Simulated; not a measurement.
## Single-point calculation of EuAl3Cu2

- system: EuAl3Cu2 (P6/mmm, 6 atoms in the cell)
- method: DFT PBEsol, scalar-relativistic, plane waves, PAW, spin-polarised

The structure derives from a Materials Project entry. Figures and captions count atoms from 1; the log counts them from 0 in places.

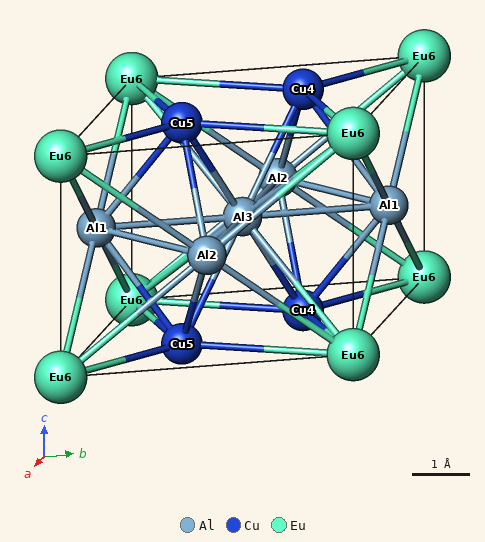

**Figure 1.** The structure (ball-and-stick view of the cell of the calculation, seen slightly off an axis; atoms are numbered from 1 in the order of the input). An atom can appear more than once, as a periodic image.

### Summary

| quantity | value |
| --- | --- |
| outcome | converged |
| space group (tolerance 0.01 Å) | P6/mmm (191) |
| electrons treated | 64 |
| free energy | −23417.9395 eV |
| Fermi energy | 11.083 eV |
| gap on the k-point mesh | none (metallic) |
| net moment of the cell | 6.95 μB |
| integrated absolute moment | 6.97 μB |
| pressure | −2.71 GPa |
| largest force (length of the vector) | under 0.001 eV/Å |
| hardware | 8 threads of Intel Xeon (Sapphire Rapids), 32 GiB of memory available, shared host |
| wall time | 3 s (CPU time 19 s) |
| peak memory | 0.72 GiB |

### Notes

The electronic state found may not be the lowest one.

### The input
```yaml
crystal:
  lattice:
    - [5.43768331, 0.0, 0.0]
    - [-2.71884165, 4.70917188, 0.0]
    - [0.0, 0.0, 4.08361373]
  atoms:
    - { symbol: Al, position: [0.5, 0.0, 0.5] }
    - { symbol: Al, position: [0.0, 0.5, 0.5] }
    - { symbol: Al, position: [0.5, 0.5, 0.5] }
    - { symbol: Cu, position: [0.3333333333, 0.6666666667, 0.0] }
    - { symbol: Cu, position: [0.6666666667, 0.3333333333, 0.0] }
    - { symbol: Eu, position: [0.0, 0.0, 0.0], spin: 7.0 }
basis:
  ecutwfc: 420
kpoints:
  mp_grid: { grid: [6, 6, 4] }
hamiltonian:
  xc: pbesol
scf:
  occupations: { method: gaussian, width: 0.1 }
  lower_state_search: "off"
output:
  forces: true
  stress: true
  eigenvalues: true
  populations: true
  hubbard: { sites: [{ species: Eu, l: f }] }
magnetization:
  spin_polarized: true
```

Command:
```bash
dft run input.yaml --threads 8 --pin off --max-ram 14336MiB --backend cpu --events-out ev --progress --plain --runs-dir out
```

### What the program printed
```
Eu: projections on atomic orbitals take those of the free atom [Kr 4d10] 4f7 5s2 5p6 5d0 6s2, of charge +0.00 (hamiltonian.pseudopotentials.projection_atoms); the dataset's partial waves leave at most 1.0e-3 of an orbital's norm unspanned inside its sphere
Engine: dft, x86_64-unknown-linux-gnu
Pseudopotentials: kind: paw
Pseudopotential: Al, paw, valence charge 3, recommended cutoff 420 eV (normal), Al.paw
Pseudopotential: Cu, paw, valence charge 19, recommended cutoff 420 eV (normal), Cu.paw
Pseudopotential: Eu, paw, valence charge 17, recommended cutoff 420 eV (normal), Eu.paw
Functional definition: PBEsol
  exchange = pbesol_x
  correlation = pbesol_c
Crystal: 6 atoms, lattice volume = 104.569 Å³
Basis set: ecut = 420 eV, 2047 PW (Γ), exchange–correlation on 80×80×60 points (8 copies of the dense FFT grid, shifted against one another)
Bands: 43, of which v1, the nominal top of the filled ones, is band 32 counted from 1 (31 counted from 0)
Symmetry: 24 space group operations
Space group: P6/mmm (ITA 191), of the structure as read, at distance tolerance 4.7e-5 Å
Magnetic group: BNS 191.233 (UNI 1463), of the structure as read, at distance tolerance 4.7e-5 Å
k-points: 21 of 144
Non-local potential: Al, projectors of the file, l = 0: 2, l = 1: 2, l = 2: 1
Non-local potential: Cu, projectors of the file, l = 0: 3, l = 1: 2, l = 2: 3, l = 3: 1
Non-local potential: Eu, projectors of the file, l = 0: 3, l = 1: 2, l = 2: 2, l = 3: 3
PAW form: soft (Blöchl's): semilocal exchange-correlation on the pseudo side does not see the compensation charge
PAW frozen core: Al, regenerated for the run's functional, and the local potential with it (the file was generated under x = pbe(κ = 0.804, μ = 0.2195149727645171), c = pbe(β = 0.06672455060314922))
PAW frozen core: Cu, regenerated for the run's functional, and the local potential with it (the file was generated under x = pbe(κ = 0.804, μ = 0.2195149727645171), c = pbe(β = 0.06672455060314922))
PAW frozen core: Eu, regenerated for the run's functional, and the local potential with it (the file was generated under x = pbe(κ = 0.804, μ = 0.2195149727645171), c = pbe(β = 0.06672455060314922))
PAW one-centre angular grid: Al, 110 points (default); XC on 64 Gauss nodes
PAW one-centre angular grid: Cu, 590 points (default); XC on 64 Gauss nodes
PAW one-centre angular grid: Eu, 590 points (default); XC on 64 Gauss nodes
Initial density: superposition of atomic densities (chi_scale 0.1, normalization cell)
Starting moments: Σ|m| = 7 μB on 1 of 6 sites
Initial wavefunctions: pseudopotential atomic-orbital guess
Functional: x = pbesol(κ = 0.804, μ = 0.12345679012345678), c = pbesol(β = 0.046)
SCF iter   1: F=—  HF=-23422.303578 eV  |F-HF|=—  |Δ(HF+E_count)|=         —  Δρ=2.55e-1 (↑2.55e-1 ↓2.09e-1)  dr2=8.63e1  dr2_m=2.75e1  M=7.302 μB ∫|m|=7.683 μB  β_m=1.00  ethr=3.10e-3  ⟨swp⟩=7.0  Hψ=7566  notcnv=0
preconditioner: auto → Kerker (q_TF=auto, 2.514 Å⁻¹)  [metal: Δε(μ)=0.004 eV  Ē_g=6.943 eV  σ=0.100 eV  W_gap=0.02  n_scr=26 (ndim 8)  ℏωp=24.6 eV  f_vac=0.000  D(μ)=4.18/eV (n_scr^D=32)]
spin=Collinear: Kerker preconditioning applied to the charge; magnetization (m = ρ↑ − ρ↓) channel mixes plain (no charge-response kernel on spin).
SCF iter   2: F=—  HF=-23413.672621 eV  |F-HF|=—  |Δ(HF+E_count)|=    8.63e0  Δρ=1.37e-1 (↑1.37e-1 ↓6.94e-2)  dr2=3.19e1  dr2_m=2.17e0  M=5.722 μB ∫|m|=5.746 μB  β_m=0.30  ethr=3.10e-3  ⟨swp⟩=4.0  Hψ=5384  notcnv=0  defer=97
SCF iter   3: F=—  HF=-23415.350411 eV  |F-HF|=—  |Δ(HF+E_count)|=    1.68e0  Δρ=8.23e-2 (↑8.23e-2 ↓1.85e-2)  dr2=4.46e0  dr2_m=2.23e0  M=7.230 μB ∫|m|=7.297 μB  β_m=1.00  ethr=3.10e-3  ⟨swp⟩=3.8  Hψ=4549  notcnv=0  defer=117
SCF iter   4: F=—  HF=-23416.051750 eV  |F-HF|=—  |Δ(HF+E_count)|=   7.01e-1  Δρ=4.55e-2 (↑4.55e-2 ↓1.02e-2)  dr2=2.54e0  dr2_m=4.40e-1  M=7.170 μB ∫|m|=7.223 μB  β_m=1.00  ethr=3.10e-3  ⟨swp⟩=3.6  Hψ=3457  notcnv=0  defer=92
SCF iter   5: F=—  HF=-23419.783730 eV  |F-HF|=—  |Δ(HF+E_count)|=    3.73e0  Δρ=3.17e-1 (↑3.17e-1 ↓2.11e-2)  dr2=1.12e2  dr2_m=2.40e1  M=3.568 μB ∫|m|=3.757 μB  β_m=0.30  ethr=3.10e-3  ⟨swp⟩=4.0  Hψ=4891  notcnv=0  defer=157
SCF iter   6: F=—  HF=-23417.349815 eV  |F-HF|=—  |Δ(HF+E_count)|=    2.43e0  Δρ=7.74e-2 (↑7.74e-2 ↓3.42e-2)  dr2=2.57e0  dr2_m=2.83e0  M=7.140 μB ∫|m|=7.178 μB  β_m=1.00  ethr=3.10e-3  ⟨swp⟩=4.1  Hψ=4937  notcnv=0  defer=80
SCF iter   7: F=—  HF=-23417.372011 eV  |F-HF|=—  |Δ(HF+E_count)|=   2.22e-2  Δρ=4.68e-2 (↑4.68e-2 ↓8.54e-3)  dr2=2.61e0  dr2_m=4.70e-1  M=7.204 μB ∫|m|=7.235 μB  β_m=1.00  ethr=3.10e-3  ⟨swp⟩=2.2  Hψ=2882  notcnv=0  defer=92
SCF iter   8: F=—  HF=-23417.935367 eV  |F-HF|=—  |Δ(HF+E_count)|=   5.63e-1  Δρ=4.04e-2 (↑4.04e-2 ↓7.50e-3)  dr2=2.10e0  dr2_m=3.26e-1  M=7.191 μB ∫|m|=7.217 μB  β_m=0.30  ethr=3.10e-3  ⟨swp⟩=1.8  Hψ=2404  notcnv=0  defer=93
Mixer restart at iter 8: flushing history
spin-set hold released at iteration 8 (site moments contracting): the magnetisation degrees of freedom join the quasi-Newton model from the next iteration; the mixer history was flushed
SCF iter   9: F=—  HF=-23417.838068 eV  |F-HF|=—  |Δ(HF+E_count)|=   9.73e-2  Δρ=2.69e-2 (↑2.69e-2 ↓5.67e-3)  dr2=5.51e-1  dr2_m=2.23e-1  M=6.641 μB ∫|m|=6.678 μB  β_m=0.27  ethr=3.10e-3  ⟨swp⟩=3.7  Hψ=3719  notcnv=0  defer=92
SCF iter  10: F=—  HF=-23417.911331 eV  |F-HF|=—  |Δ(HF+E_count)|=   7.33e-2  Δρ=2.29e-2 (↑2.29e-2 ↓4.08e-3)  dr2=7.73e-1  dr2_m=9.85e-2  M=7.122 μB ∫|m|=7.143 μB  β_m=0.28  ethr=8.61e-4  ⟨swp⟩=3.3  Hψ=3269  notcnv=0  defer=97
SCF iter  11: F=—  HF=-23417.921602 eV  |F-HF|=—  |Δ(HF+E_count)|=   1.03e-2  Δρ=3.85e-3 (↑3.85e-3 ↓3.66e-3)  dr2=5.16e-2  dr2_m=1.95e-3  M=6.980 μB ∫|m|=6.994 μB  β_m=0.30  ethr=8.61e-4  ⟨swp⟩=3.2  Hψ=3010  notcnv=0  defer=97
SCF iter  12: F=—  HF=-23417.950528 eV  |F-HF|=—  |Δ(HF+E_count)|=   2.89e-2  Δρ=1.98e-2 (↑1.98e-2 ↓1.86e-3)  dr2=3.33e-1  dr2_m=1.07e-1  M=6.738 μB ∫|m|=6.766 μB  β_m=0.30  ethr=8.06e-5  ⟨swp⟩=2.6  Hψ=3271  notcnv=0  defer=98
SCF iter  13: F=—  HF=-23417.938532 eV  |F-HF|=—  |Δ(HF+E_count)|=   1.20e-2  Δρ=1.48e-3 (↑1.48e-3 ↓1.16e-3)  dr2=1.04e-2  dr2_m=2.20e-4  M=6.975 μB ∫|m|=6.989 μB  β_m=0.39  ethr=8.06e-5  ⟨swp⟩=2.5  Hψ=2425  notcnv=0  defer=97
SCF iter  14: F=—  HF=-23417.939744 eV  |F-HF|=—  |Δ(HF+E_count)|=   1.21e-3  Δρ=3.39e-3 (↑3.39e-3 ↓3.42e-4)  dr2=9.30e-3  dr2_m=3.09e-3  M=6.920 μB ∫|m|=6.934 μB  β_m=0.42  ethr=1.62e-5  ⟨swp⟩=2.1  Hψ=2254  notcnv=0  defer=97
SCF iter  15: F=—  HF=-23417.940097 eV  |F-HF|=—  |Δ(HF+E_count)|=   3.53e-4  Δρ=3.82e-3 (↑3.82e-3 ↓3.25e-4)  dr2=1.40e-2  dr2_m=3.70e-3  M=6.914 μB ∫|m|=6.929 μB  β_m=0.71  ethr=1.45e-5  ⟨swp⟩=1.0  Hψ=1721  notcnv=0  defer=97
SCF iter  16: F=—  HF=-23417.939931 eV  |F-HF|=—  |Δ(HF+E_count)|=   1.66e-4  Δρ=2.92e-3 (↑2.92e-3 ↓2.86e-4)  dr2=9.09e-3  dr2_m=2.09e-3  M=6.923 μB ∫|m|=6.937 μB  β_m=0.85  ethr=1.45e-5  ⟨swp⟩=1.0  Hψ=1710  notcnv=0  defer=97
SCF iter  17: F=—  HF=-23417.939518 eV  |F-HF|=—  |Δ(HF+E_count)|=   4.13e-4  Δρ=6.65e-4 (↑6.65e-4 ↓5.19e-5)  dr2=4.72e-4  dr2_m=1.09e-4  M=6.945 μB ∫|m|=6.959 μB  β_m=0.44  ethr=1.42e-5  ⟨swp⟩=1.0  Hψ=1711  notcnv=0  defer=97
SCF iter  18: F=—  HF=-23417.939496 eV  |F-HF|=—  |Δ(HF+E_count)|=   2.12e-5  Δρ=2.64e-4 (↑2.64e-4 ↓2.95e-5)  dr2=7.34e-5  dr2_m=1.86e-5  M=6.949 μB ∫|m|=6.963 μB  β_m=0.41  ethr=7.38e-7  ⟨swp⟩=1.0  Hψ=1710  notcnv=0  defer=97
SCF iter  19: F=—  HF=-23417.939507 eV  |F-HF|=—  |Δ(HF+E_count)|=   1.11e-5  Δρ=3.67e-5 (↑3.67e-5 ↓1.23e-5)  dr2=1.66e-6  dr2_m=4.03e-7  M=6.951 μB ∫|m|=6.965 μB  β_m=0.48  ethr=1.15e-7  ⟨swp⟩=1.0  Hψ=1770  notcnv=0  defer=97
SCF iter  20: F=—  HF=-23417.939507 eV  |F-HF|=—  |Δ(HF+E_count)|=   4.26e-8  Δρ=3.37e-5 (↑3.37e-5 ↓3.82e-6)  dr2=1.06e-6  dr2_m=3.15e-7  M=6.952 μB ∫|m|=6.965 μB  β_m=0.69  ethr=2.59e-9  ⟨swp⟩=2.1  Hψ=2501  notcnv=0  defer=97
SCF iter  21: F=—  HF=-23417.939507 eV  |F-HF|=—  |Δ(HF+E_count)|=   2.52e-8  Δρ=1.95e-5 (↑1.95e-5 ↓2.09e-6)  dr2=3.88e-7  dr2_m=1.01e-7  M=6.952 μB ∫|m|=6.965 μB  β_m=0.62  ethr=1.66e-9  ⟨swp⟩=1.0  Hψ=1729  notcnv=0  defer=97
iter 22 met the thresholds in force, and the SCF goes on: an eigenvalue changes by 0.81 meV, over its tolerance of 0.50 meV (output.eigenvalues, Limitations)
SCF iter  22: F=-23417.939507 eV  HF=-23417.939507 eV  |F-HF|=2.65e-8  |Δ(HF+E_count)|=   1.41e-8  Δρ=4.52e-6 (↑4.52e-6 ↓1.94e-6)  dr2=2.54e-8  dr2_m=3.81e-9  M=6.951 μB ∫|m|=6.965 μB  β_m=0.51  ethr=1.56e-10  ⟨swp⟩=10.6  Hψ=7818  notcnv=0
SCF iter  23: F=-23417.939507 eV  HF=-23417.939507 eV  |F-HF|=4.73e-9  |Δ(HF+E_count)|=   1.60e-9  Δρ=2.35e-6 (↑2.35e-6 ↓5.86e-7)  dr2=4.73e-9  dr2_m=1.79e-9  M=6.951 μB ∫|m|=6.965 μB  ethr=3.97e-11  ⟨swp⟩=2.1  Hψ=5121  notcnv=0
SCF 1 converged in 23 iterations: F = -23417.939507 eV  dr2 = 4.73e-9
  greatest PAW one-centre occupation: 1.000 electrons in one spin orbital (limit 2), on the Cu atom at site 4 (counted from 0), in its partial waves of l = 0
```

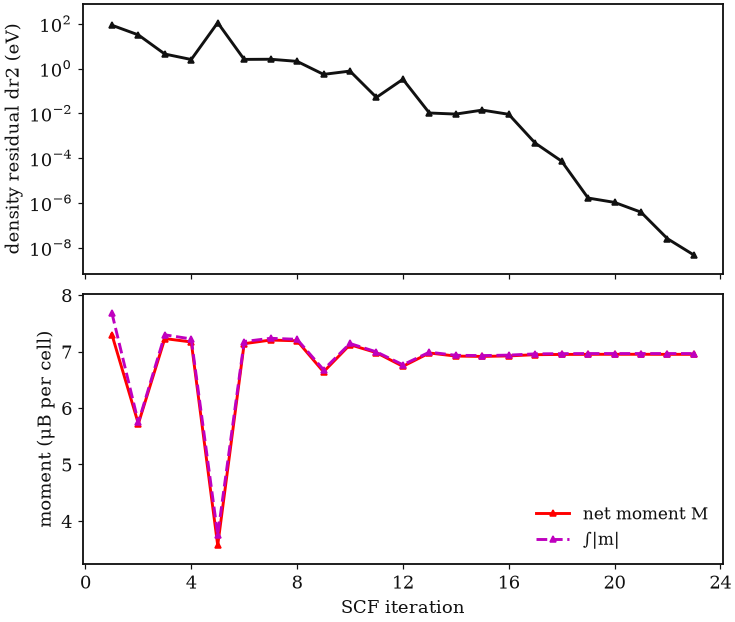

**Figure 2.** Convergence of the self-consistent field: density residual dr2 and magnetic moment against the SCF iteration. The residual falls unevenly and jumps up by a factor of two or more 2 times on the way down. The net moment goes from 7.3 to 7.0 μB per cell, with excursions between 3.6 and 7.3 on the way.

```
SCF converged after 23 iterations
an eigenvalue changed by more than its tolerance at an iteration that met the thresholds in force, so the SCF went on 1 time: the last check found none over its tolerance
Magnetization: 6.9513 μB (35.4757 up, 28.5243 down)
Absolute magnetization: 6.9691 μB (∫|ρ↑−ρ↓|, with the PAW one-centre terms)
Spin contamination: 0.0592 ħ² per cell (⟨S²⟩ above its minimum at these occupations)
Per-site moments (μB) at R_I (Å): [(0.001995840415158565, 1.0623784012016924), (0.001995840415158323, 1.0623784012016926), (0.001995840415157293, 1.0623784012016926), (0.009931385423678515, 1.0623784012016924), (0.009931385423678454, 1.0623784012016926), (6.6560410831663965, 1.2950222675767644)]
Free energy (F): -23417.939507 eV
Harris-Foulkes:  -23417.939507 eV  (|F-HF|=4.73e-9)
Internal energy: -23417.920793 eV  (E = F + TS)
E sigma→0 (E₀):  -23417.930150 eV
Entropy (-TS):   -0.018714 eV (-3.119 meV/atom)
Fermi energy:    11.083156 eV
--- Per-component energies (eV) ---
  E_band       = -904.664900
  E_kinetic    = 1027.115215
  E_local      = -13383.108977  (includes V_loc(G=0)·N_el)
  E_nonlocal   = 1273.780603
  E_hartree    = 5911.231115
  E_xc         = -475.677613
  E_vxc        = -525.114344  (∫ρ·V_xc dr)
  E_paw        = -10895.277093  (= ΣΔE_a)
  E_vpaw       = -1119.803402  (= ΣTr[D̂ρ^β])
  E_aug_tail   = 0.000552  (compensation charges beyond the density's cutoff)
  E_ewald      = -6877.041248
  E_core_change = 1.056653  (= ΣΔE_core)
  E_smearing   = -0.018714  (= −TS)
  E_closure    = 0.000000  (closes the sum)
  Σ components = -23417.939507   (vs F -23417.939507, Δ=0.00e0)
--- Forces (eV/Å), atoms counted from 1 ---
  atom   1  Al    -0.00000000    -0.00000000     0.00000000
  atom   2  Al    -0.00000000     0.00000000     0.00000000
  atom   3  Al    -0.00000000     0.00000000     0.00000000
  atom   4  Cu     0.00000000     0.00000000     0.00000000
  atom   5  Cu    -0.00000000    -0.00000000    -0.00000000
  atom   6  Eu     0.00000000     0.00000000     0.00000000
  max |Σ_I F_I| component: 9.25e-18 eV/Å
--- Stress (GPa, compression-positive) ---
       -2.469314      -0.000000      -0.000000
       -0.000000      -2.469314      -0.000000
        0.000000      -0.000000      -3.177612
  P = ⅓ Tr σ = -2.7054 GPa (-27.054 kbar)
--- Band table (eV; the first three rows and the last of 42) ---
  k-point 0 ↑: bands = ["-101.8932", "-101.8929", "-59.5191", "-59.5187", "-59.3537", "-59.3537", "-59.3509", "-59.3509", "-29.9436", "-8.7091", "-8.7091", "-8.6090", "1.4062", "5.5683", "6.8823", "6.8823", "6.9528", "7.2107", "7.2107", "7.5706", "7.5706", "7.5868", "7.5868", "8.2102", "8.2102", "8.7905", "9.6930", "9.9643", "9.9643", "10.1125", "10.7823", "10.7994", "10.7994", "10.8955", "10.9614", "10.9614", "11.0076", "13.2830", "13.8243", "13.8243", "14.5917", "15.6716", "15.6716"]
  k-point 1 ↑: bands = ["-101.8931", "-101.8929", "-59.5192", "-59.5187", "-59.3537", "-59.3537", "-59.3509", "-59.3509", "-29.9406", "-8.6984", "-8.6984", "-8.6977", "1.9873", "6.1030", "6.3886", "6.6760", "6.6760", "7.3182", "7.3182", "7.4010", "7.4010", "7.6937", "7.7160", "7.7160", "8.5909", "8.7112", "8.7112", "9.8780", "9.8780", "10.7373", "10.7376", "10.7737", "10.7737", "10.7850", "10.8998", "10.8998", "11.9463", "12.3713", "13.1904", "13.1904", "14.1152", "14.1152", "15.6280"]
  k-point 2 ↑: bands = ["-101.8931", "-101.8929", "-59.5192", "-59.5187", "-59.3537", "-59.3537", "-59.3509", "-59.3509", "-29.9376", "-8.7840", "-8.6876", "-8.6876", "3.1244", "4.6187", "6.5681", "6.5681", "7.1626", "7.1626", "7.4395", "7.4747", "7.4762", "7.4762", "7.5163", "7.7532", "7.7532", "9.7145", "9.7145", "9.7792", "9.7792", "10.2658", "10.5580", "10.5580", "10.7567", "10.7877", "10.8512", "10.8512", "11.4985", "11.5259", "11.5259", "13.7682", "14.5837", "14.5837", "16.2747"]
  k-point 20 ↓: bands = ["-101.8880", "-101.8880", "-59.5112", "-59.5112", "-59.3504", "-59.3488", "-59.3488", "-59.3471", "-26.9561", "-6.5922", "-6.5101", "-6.5101", "4.2870", "4.2870", "6.1087", "6.3808", "6.3808", "7.3158", "7.4289", "7.4289", "7.4919", "7.4919", "7.5817", "8.0696", "8.1396", "8.1396", "8.9779", "9.4069", "11.3032", "11.3032", "13.4209", "13.4209", "14.6351", "15.2032", "15.2032", "15.2096", "15.2219", "15.3732", "15.4357", "15.4357", "17.0382", "17.1343", "17.1343"]
--- Löwdin populations: 6 sites ---
  site symbol       q [e]    m [muB]
     0     Al      3.3011     0.0065
     1     Al      3.3011     0.0065
     2     Al      3.3011     0.0065
     3     Cu     18.3178     0.0038
     4     Cu     18.3178     0.0038
     5     Eu     17.1947     6.9079
  spilling = 0.004163 (of n_electrons = 64.000000)
--- Occupation matrices: 1 shell (Löwdin-built; ε = 2.00e-2, provisional) ---
  Eu5 f_4F: site group D6h (6/mmm)
  Eu5 f_4F up     Tr n = 6.7260  λ = 0.951 0.951 0.951 0.961 0.961 0.964 0.987  [6× xz2 0.17 E1u(0.33) | z3 1.00 A2u(1.00)]
  Eu5 f_4F dn     Tr n = 0.0315  λ = 0.003 0.004 0.004 0.004 0.004 0.005 0.006  [7× z3 0.14 E1u(0.29)]
  Tr n, λ and their labels are of the run-group-symmetrised matrices; stabiliser: 24 of 48 elements of G0×{1,Θ} (closed), max defect 5.2e-15 at τ = 4.2e-3
```

### File populations.tsv
```
# site	symbol	l	j	q_up	q_dn
# orbitals = lowdin
# n_electrons = 64.000000
# spilling = 0.004163
# projection_atom_Eu: [Kr 4d10] 4f7 5s2 5p6 5d0 6s2
0	Al	0_3S	-	0.433299	0.438999
0	Al	1_3P	-	1.220488	1.208293
1	Al	0_3S	-	0.433299	0.438999
1	Al	1_3P	-	1.220488	1.208293
2	Al	0_3S	-	0.433299	0.438999
2	Al	1_3P	-	1.220488	1.208293
3	Cu	0_3S	-	0.993190	0.993125
3	Cu	0_4S	-	0.310595	0.310529
3	Cu	1_3P	-	2.998159	2.997998
3	Cu	2_3D	-	4.858892	4.855335
4	Cu	0_3S	-	0.993190	0.993125
4	Cu	0_4S	-	0.310595	0.310529
4	Cu	1_3P	-	2.998159	2.997998
4	Cu	2_3D	-	4.858892	4.855335
5	Eu	0_5S	-	0.962682	0.967918
5	Eu	0_6S	-	0.213753	0.189453
5	Eu	1_5P	-	2.991310	2.985873
5	Eu	2_5D	-	1.157591	0.968662
5	Eu	3_4F	-	6.725971	0.031462
```

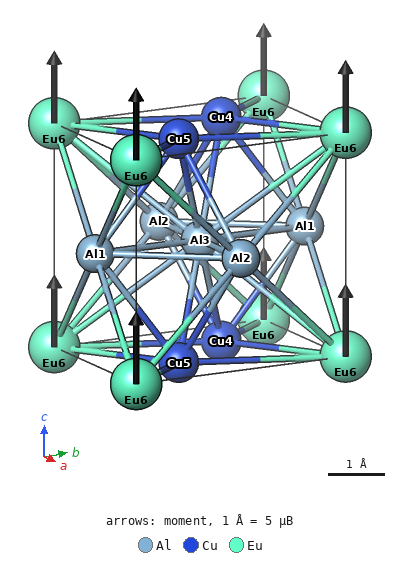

**Figure 3.** Magnetic moments of the sites as black arrows (ball-and-stick view of the cell of the calculation, seen slightly off an axis; atoms are numbered from 1 in the order of the input); small moments hardly show. The run is collinear, so the axis drawn is arbitrary. Site moments: Eu6 (6.66 μB). They are counted near the atoms and needn't add up to the moment of the cell.

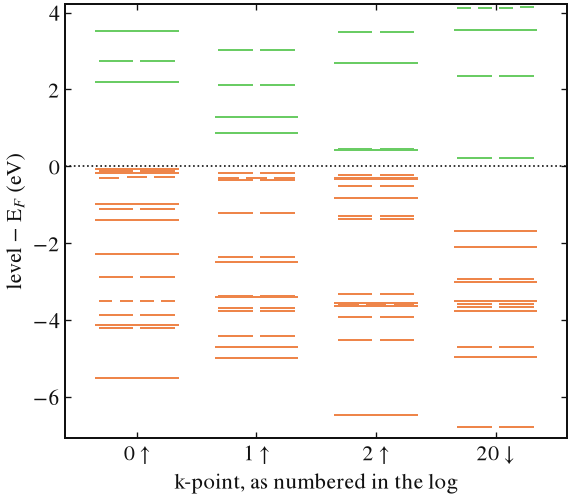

**Figure 4.** Kohn–Sham levels near the Fermi level (dotted) at the few k-points that the log prints; levels within 0.02 eV of each other stand side by side. The system is metallic on the full mesh.
